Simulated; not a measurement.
# CaHg (Pm-3m): coupling and resistivity against added charge

Aim: follow the density of states, λ and the resistivity of CaHg (Pm-3m) as electrons are added or removed on a uniform background.

Program: an electronic-structure code. Level of theory: DFT PBEsol, scalar-relativistic, plane waves, PAW; PAW set soft_1. Results are calculated unless marked as measured.

## (1) Starting point

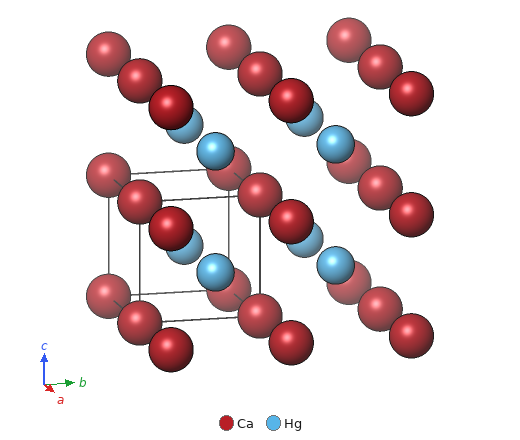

Start, viewed slightly off an axis; calcium red, mercury blue. 2×2×2 cells are drawn. Some periodic images of atoms are drawn too.

## (2) Relaxing cell and atoms

The structure is brought to rest under this functional.

input.yaml

```yaml
crystal:
  lattice:
    - [3.75465468, 0.0, 0.0]
    - [0.0, 3.75465468, 0.0]
    - [0.0, 0.0, 3.75465468]
  atoms:
    - { symbol: Ca, position: [0.0, 0.0, 0.0] }
    - { symbol: Hg, position: [0.5, 0.5, 0.5] }
kpoints:
  mp_grid: { grid: [8, 8, 8] }
hamiltonian:
  xc: pbesol
  pseudopotentials: { kind: paw, paw: { folder: soft_1 }, xc_functional: pbe }
scf:
  occupations: { method: gaussian, width: 0.1 }
output:
  forces: true
  stress: true
  eigenvalues: true
  write_density: true
  write_potential: true
  elf: true
  volumetric_format: npy
relax:
  adjacent_minimum: "off"
  f_tol: 0.005
  max_steps: 80
  cell: { stress_tol: 0.05 }
```

Run with:

```
dft run input.yaml --threads 4 --pin off --max-ram 12288MiB --backend cpu --events-out ev --progress --plain --runs-dir out
```

Numbers of over 12 decimals in the logs are rounded to 6 here.

Output:

```text
[the first part of the log is left out]
  E_xc         = -336.424505
  E_vxc        = -408.221842  (∫ρ·V_xc dr)
  E_paw        = -10655.603488  (= ΣΔE_a)
  E_vpaw       = -528.697786  (= ΣTr[D̂ρ^β])
  E_aug_tail   = 0.000414  (compensation charges beyond the density's cutoff)
  E_ewald      = -3375.773631
  E_core_change = 0.447504  (= ΣΔE_core)
  E_smearing   = -0.006795  (= −TS)
  E_closure    = 0.000000  (closes the sum)
  Σ components = -15464.930093   (vs F -15464.930093, Δ=0.00e0)
--- Forces (eV/Å), atoms counted from 1 ---
  atom   1  Ca    -0.00000000     0.00000000     0.00000000
  atom   2  Hg    -0.00000000    -0.00000000     0.00000000
  max |Σ_I F_I| component: 7.23e-30 eV/Å
--- Stress (GPa, compression-positive) ---
        0.009295      -0.000000       0.000000
       -0.000000       0.009295      -0.000000
        0.000000      -0.000000       0.009295
  P = ⅓ Tr σ = 0.0093 GPa (0.093 kbar)
--- Band table (eV; the first three rows and the last of 35) ---
  k-point 0: bands = ["-104.0828", "-52.3421", "-52.3421", "-52.3421", "-29.6268", "-10.6764", "-10.6764", "-10.6764", "3.8426", "3.8426", "3.9075", "4.3821", "4.3821", "4.3821", "13.2129", "13.2129", "15.9751", "15.9751", "15.9751"]
  k-point 1: bands = ["-104.0828", "-52.3424", "-52.3420", "-52.3420", "-29.6252", "-10.6995", "-10.6749", "-10.6749", "3.8572", "3.8909", "4.1222", "4.3611", "4.3611", "4.3881", "12.8234", "13.1979", "15.0374", "15.0374", "15.3829"]
  k-point 2: bands = ["-104.0828", "-52.3432", "-52.3420", "-52.3420", "-29.6214", "-10.7547", "-10.6713", "-10.6713", "3.8931", "3.9925", "4.3113", "4.3113", "4.4027", "4.7651", "11.3564", "13.1603", "14.3240", "14.3240", "15.4385"]
  k-point 34: bands = ["-104.0827", "-52.3440", "-52.3440", "-52.3440", "-29.5965", "-10.7896", "-10.7896", "-10.7896", "4.0151", "4.0151", "4.0151", "4.7176", "4.7176", "9.6979", "10.6244", "10.6244", "10.6244", "16.6849", "16.6849"]
--- Relaxed structure (3 steps of the walk, 3 accepted, 1 SCFs on fresh bases) ---
  F+E_penalty+E_count = -15464.93009320 eV   max|allowed force component| = 2.695e-30 eV/Å   (the final SCF, on the basis selected at the relaxed cell)
  cell:  # Å, volume = 51.0577 Å³
    - [3.709828, 0, 0]
    - [0, 3.709828, 0.0]
    - [0, 0.0, 3.709828]
  atoms:
    - { symbol: Ca, position: [0, 0, 0] }
    - { symbol: Hg, position: [0.5, 0.5, 0.5] }
```

It took 2.3 s on 4 threads of Intel Xeon Platinum 8488C (Sapphire Rapids), shared host; peak memory 0.49 GiB.

Step by step:

```csv
step,energy less that of the first step (eV),largest force component (eV/Å),pressure (GPa),volume (Å³)
1,0.0000,0.0000,-1.40,52.93
2,-0.0086,0.0000,-0.12,51.22
3,-0.0087,0.0000,0.01,51.06
4,-0.0084,0.0000,0.01,51.06
```

The log counts 1 steps on a newly chosen plane-wave basis, not all of them marked here; energy and pressure can jump at such steps.

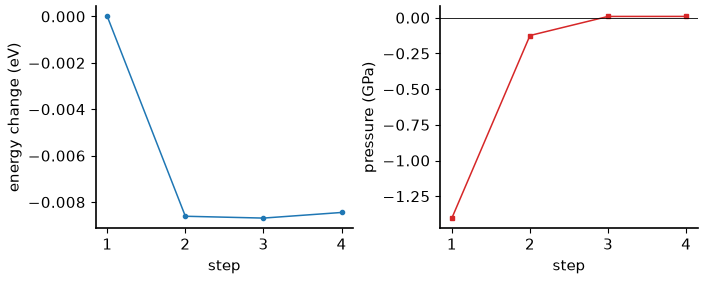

Energy and pressure along the relaxation.

```csv
"conventional cell, symmetrised",before,after,change
a (Å),3.755,3.710,-1.2 %
b (Å),3.755,3.710,-1.2 %
c (Å),3.755,3.710,-1.2 %
volume (Å³/atom),26.47,25.53,-3.5 %
```

Final coordinates:

```xyz
2
Lattice="3.7098 0.0000 0.0000 0.0000 3.7098 0.0000 0.0000 0.0000 3.7098" Properties=species:S:1:pos:R:3 pbc="T T T"
Ca    0.0000    0.0000    0.0000
Hg    1.8549    1.8549    1.8549
```

Numbers from this step:

```
pressure          : 0.009295 GPa
volume per atom   : 25.53 Å³/atom
metallic on mesh  : yes
gap on the k-mesh : 0 eV
```

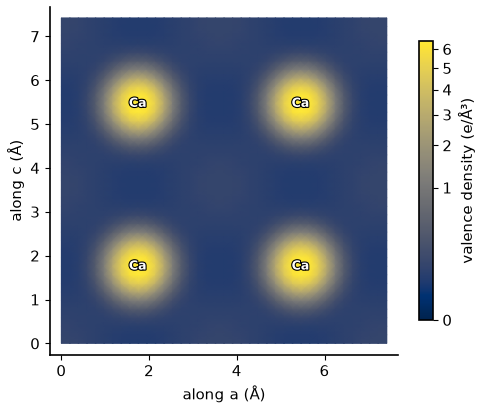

Valence density in the ac plane at fractional y = 0.000, with atoms of Ca within 0.2 Å of it. It is the smooth field of the valence electrons, not physical close to the nuclei. The map starts off the cell's origin, so that atoms lie inside it. The colour scale is stretched toward low values.

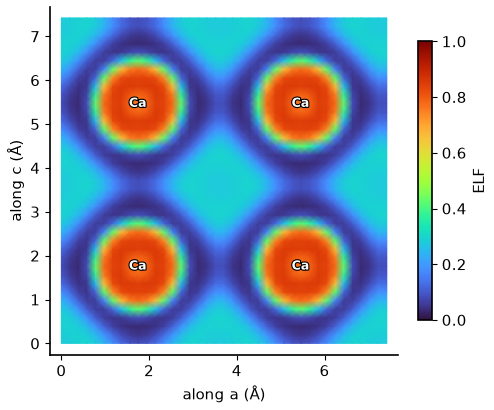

ELF in the ac plane at fractional y = 0.000, with atoms of Ca within 0.2 Å of it. It is the smooth field of the valence electrons, not physical close to the nuclei. The map starts off the cell's origin, so that atoms lie inside it.

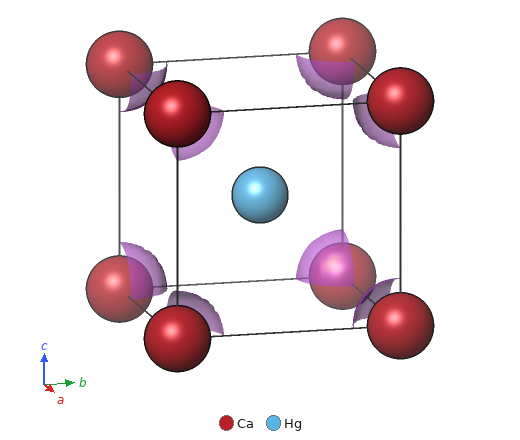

Surface of ELF = 0.78.

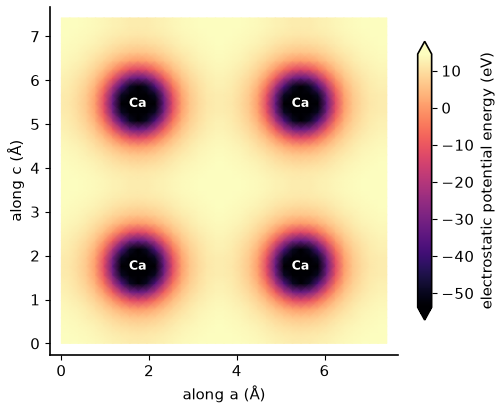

Electrostatic potential energy in the ac plane at fractional y = 0.000, with atoms of Ca within 0.2 Å of it. With pseudopotentials it is smooth inside the atoms' cores, unlike the true potential. The map starts off the cell's origin, so that atoms lie inside it.

The largest force is now zero by symmetry and the largest stress component 0.0093 GPa, small enough for phonons.

(Part 1 of 5 ends here.)

[Logs are printed without paths, hosts, clocks, repeated set-up lines and the standing remarks that a program may print on its own settings, such as how far it seeks lower states.]

[Hosts, paths, dates, database ids (printed as entryN), source tags and the programs' standing remarks are cut or masked in the printed files.]
